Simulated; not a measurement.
# Angle-resolved view of trilayer T-VS2, part 4 of 4

Aim: the bands that angle-resolved photoemission would see on trilayer T-VS2, and the vacuum level.

DFT, PBEsol, plane-wave PAW, default files, scalar-relativistic.

So far. Step 3 (Relaxation): Moves this large partly reflect the lattice, which isn't this functional's own: the parent crystal stands at -5.3 GPa. Step 4 (Layer-resolved bands, DOS and potential): The largest force component on a free atom is 0.087 eV/Å. The relaxation held a dispersion term that this run leaves out, so the two needn't agree; the term doesn't enter the levels. At the Fermi level the DOS is 5.46 states/eV a cell, and on the broadened curves V 3d holds 74 % of the total there.

## Step 5: Density and potential on the grid

The density, the localisation function and the potential are written on the grid, to look at the bonding.

File input.yaml:

```yaml
crystal:
  lattice:
    - [3.2685498829, 3.0e-10, 0.0]
    - [-1.6342749417, 2.830647232, 0.0]
    - [0.0, 0.0, 30.1288264768]
  atoms:
    - { symbol: S, position: [0.6666666667, 0.3333333333, 0.7298984356] }
    - { symbol: V, position: [0.0, 0.0, 0.6829258398], spin: 2.0 }
    - { symbol: S, position: [0.3333333333, 0.6666666667, 0.6364665829] }
    - { symbol: S, position: [0.0, 0.0, 0.5465782468] }
    - { symbol: V, position: [0.3333333333, 0.6666666667, 0.5], spin: 2.0 }
    - { symbol: S, position: [0.6666666667, 0.3333333333, 0.4534217532] }
    - { symbol: S, position: [0.3333333333, 0.6666666667, 0.3635334171] }
    - { symbol: V, position: [0.6666666667, 0.3333333333, 0.3170741602], spin: 2.0 }
    - { symbol: S, position: [0.0, 0.0, 0.2701015644] }
magnetization:
  spin_polarized: true
kpoints:
  mp_grid: { grid: [12, 12, 1] }
scf:
  occupations: { method: fermi_dirac, width: 0.05 }
  n_extra_bands: 9
hamiltonian:
  xc: pbesol
  pseudopotentials: { kind: paw }
output:
  forces: true
  write_density: true
  write_potential: true
  elf: true
  volumetric_format: npy
```

On the command line:

```bash
> dft run input.yaml --threads 4 --pin off --max-ram 8192MiB --backend cpu --events-out ev --progress --plain --runs-dir out
```

Numbers of over 12 decimals in the logs are rounded to 6 here.

The program printed:

```text
[...]
Crystal: 9 atoms, lattice volume = 278.755 Å³
Basis set: ecut = 420 eV, 5537 PW (Γ), exchange–correlation on 48×48×432 points (8 copies of the dense FFT grid, shifted against one another)
Bands: 47, of which v1, the nominal top of the filled ones, is band 38 counted from 1 (37 counted from 0)
Symmetry: 12 space group operations
[...]
k-points: 19 of 144
[...]
Starting moments: Σ|m| = 6 μB on 3 of 9 sites
[...]
SCF iter   1: F=—  HF=-13977.404974 eV  |F-HF|=—  |Δ(HF+E_count)|=         —  Δρ=5.88e-2 (↑5.88e-2 ↓2.41e-2)  dr2=8.26e0  dr2_m=3.41e0  M=1.749 μB ∫|m|=2.513 μB  β_m=0.30  ethr=3.10e-3  ⟨swp⟩=7.6  Hψ=7873  notcnv=0
[...]
SCF iter  14: F=-13973.260048 eV  HF=-13973.260048 eV  |F-HF|=3.42e-10  |Δ(HF+E_count)|=  9.31e-10  Δρ=3.44e-7 (↑3.44e-7 ↓3.26e-7)  dr2=1.36e-9  dr2_m=7.08e-11  M=1.711 μB ∫|m|=2.176 μB  ethr=1.52e-11  ⟨swp⟩=6.1  Hψ=10335  notcnv=0
SCF 1 converged in 14 iterations: F = -13973.260048 eV  dr2 = 1.36e-9
[...]
SCF iter   3: F=—  HF=-13973.248224 eV  |F-HF|=—  |Δ(HF+E_count)|=   2.92e-3  Δρ=2.37e-4 (↑2.37e-4 ↓2.27e-4)  dr2=4.30e-3  dr2_m=1.69e-5  M=-0.566 μB ∫|m|=2.117 μB  ethr=1.33e-6  ⟨swp⟩=1.0  Hψ=5463  notcnv=0
[...]
SCF converged after 14 iterations
[...]
Magnetization: 1.7115 μB (38.3557 up, 36.6443 down)
Absolute magnetization: 2.1757 μB (∫|ρ↑−ρ↓|, with the PAW one-centre terms)
[...]
Per-site moments (μB) at R_I (Å): [(-0.025581, 0.973012), (0.516778, 0.969197), (-0.023137, 0.969197), (-0.024752, 0.970079), (0.511467, 0.970079), (-0.024752, 0.970079), (-0.023137, 0.969197), (0.516778, 0.969197), (-0.025581, 0.973012)]
Free energy (F): -13973.260048 eV
[...]
Internal energy: -13973.215289 eV  (E = F + TS)
E sigma→0 (E₀):  -13973.237668 eV
Entropy (-TS):   -0.044759 eV (-4.973 meV/atom)
Fermi energy:    2.517828 eV
[...]
--- Forces (eV/Å), atoms counted from 1 ---
  atom   1  S     -0.00000000    -0.00000000     0.06993884
  atom   2  V     -0.00000000    -0.00000000     0.08656236
  atom   3  S      0.00000000     0.00000000     0.04366741
  atom   4  S      0.00000000    -0.00000000    -0.01414879
  atom   5  V      0.00000000    -0.00000000     0.00000000
  atom   6  S     -0.00000000    -0.00000000     0.01414879
  atom   7  S      0.00000000    -0.00000000    -0.04366741
  atom   8  V      0.00000000     0.00000000    -0.08656236
  atom   9  S      0.00000000     0.00000000    -0.06993884
  max |Σ_I F_I| component: 4.16e-17 eV/Å
--- Band table (eV; the first three rows and the last of 38) ---
  k-point 0 ↑: bands = [... 34 lower, 2.0055, 2.0055, 2.5363, 2.5733, 2.5733, 2.6901, 2.6901, 2.7659, ... 5 higher]
  k-point 1 ↑: bands = [... 34 lower, 1.7268, 1.9100, 2.3606, 2.3831, 2.4620, 2.8540, 2.9482, 2.9818, ... 5 higher]
  k-point 2 ↑: bands = [... 34 lower, 1.3383, 1.8821, 2.1533, 2.2132, 2.3053, 3.1390, 3.1759, 3.2306, ... 5 higher]
  k-point 18 ↓: bands = [... 34 lower, 0.0420, 0.1859, 3.3745, 3.3851, 3.3851, 3.6310, 3.6310, 3.7319, ... 5 higher]
```

It took 30 s on 4 threads of Arm Neoverse V2, shared host; peak memory 1.6 GiB; 2 min of CPU time.

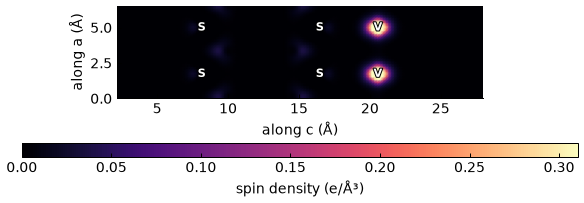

Spin density in the ca plane at fractional y = 0.000, with atoms of V and S within 0.2 Å of it. The map starts off the cell's origin, so that atoms lie inside it. The far vacuum is left out of the map.

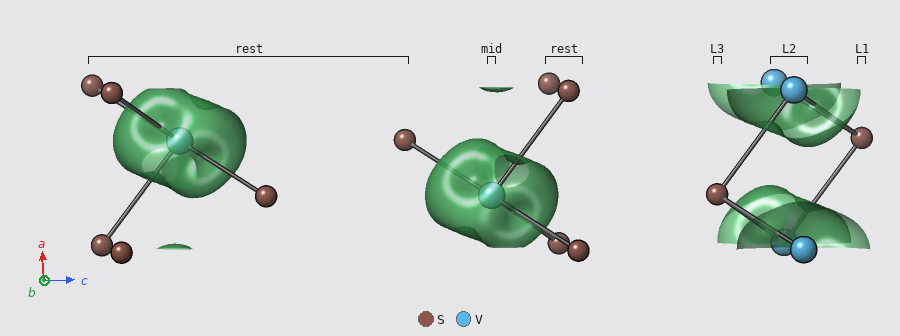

Surface of spin density = 0.027 e/Å³, which holds about 70 % of the integral of its size. Bonds to atoms that aren't drawn are left out.

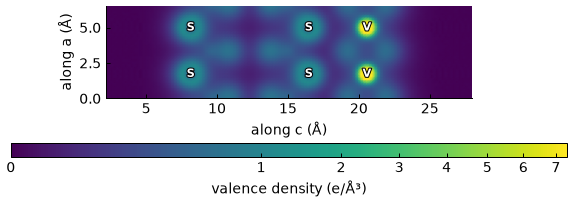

Valence density in the ca plane at fractional y = 0.000, with atoms of V and S within 0.2 Å of it. It is the smooth field of the valence electrons, not physical close to the nuclei. The map starts off the cell's origin, so that atoms lie inside it. The colour scale is stretched toward low values. The far vacuum is left out of the map.

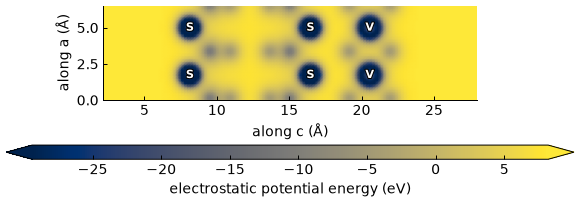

Electrostatic potential energy in the ca plane at fractional y = 0.000, with atoms of V and S within 0.2 Å of it. With pseudopotentials it is smooth inside the atoms' cores, unlike the true potential. The map starts off the cell's origin, so that atoms lie inside it. The far vacuum is left out of the map.

## Step 6: Summary of results

- work function: 5.67 eV
- V 3d centre of the filled part above −10 eV, from the plotted curve, middle: -2.59 eV

The Fermi level of trilayer T-VS2 lies 5.67 eV below the vacuum. At 21.2 eV the valence spectrum has its highest listed peaks within 10.8 eV at 0.3 eV (V 3d), 3.0 eV (S 3p) and 4.8 eV (S 3p). At 1486.7 eV the valence spectrum has its highest listed peaks within 13 eV at 3.0 eV (S 3p), 4.8 eV (S 3p) and 12.4 eV (S 3s). The shell named is the one with most of the intensity, cross sections included, not always the one with most states there. In the main run, from 1486.7 eV towards hard X-rays the S 3s share grows by 25 points, as its cross section falls more slowly with photon energy than those of the shells it gains on. The state is magnetic, reached from one typed start. The structure comes from a computed Materials Project entry, not from a measurement. The in-plane lattice is the parent's, not this functional's own. Small or evenly spaced maxima in the DOS and spectra can be ripples of the k-mesh.

[Logs are printed without paths, hosts, clocks, repeated set-up lines and the standing remarks that a program may print on its own settings, such as how far it seeks lower states.]

[Hosts, paths, dates, database ids (printed as entryN), source tags and the programs' standing remarks are cut or masked in the printed files.]

[Maps of the electrostatic potential energy from the program leave out the sawtooth potential of an applied field or a dipole correction, so their vacuum need not be flat; work functions include it.]
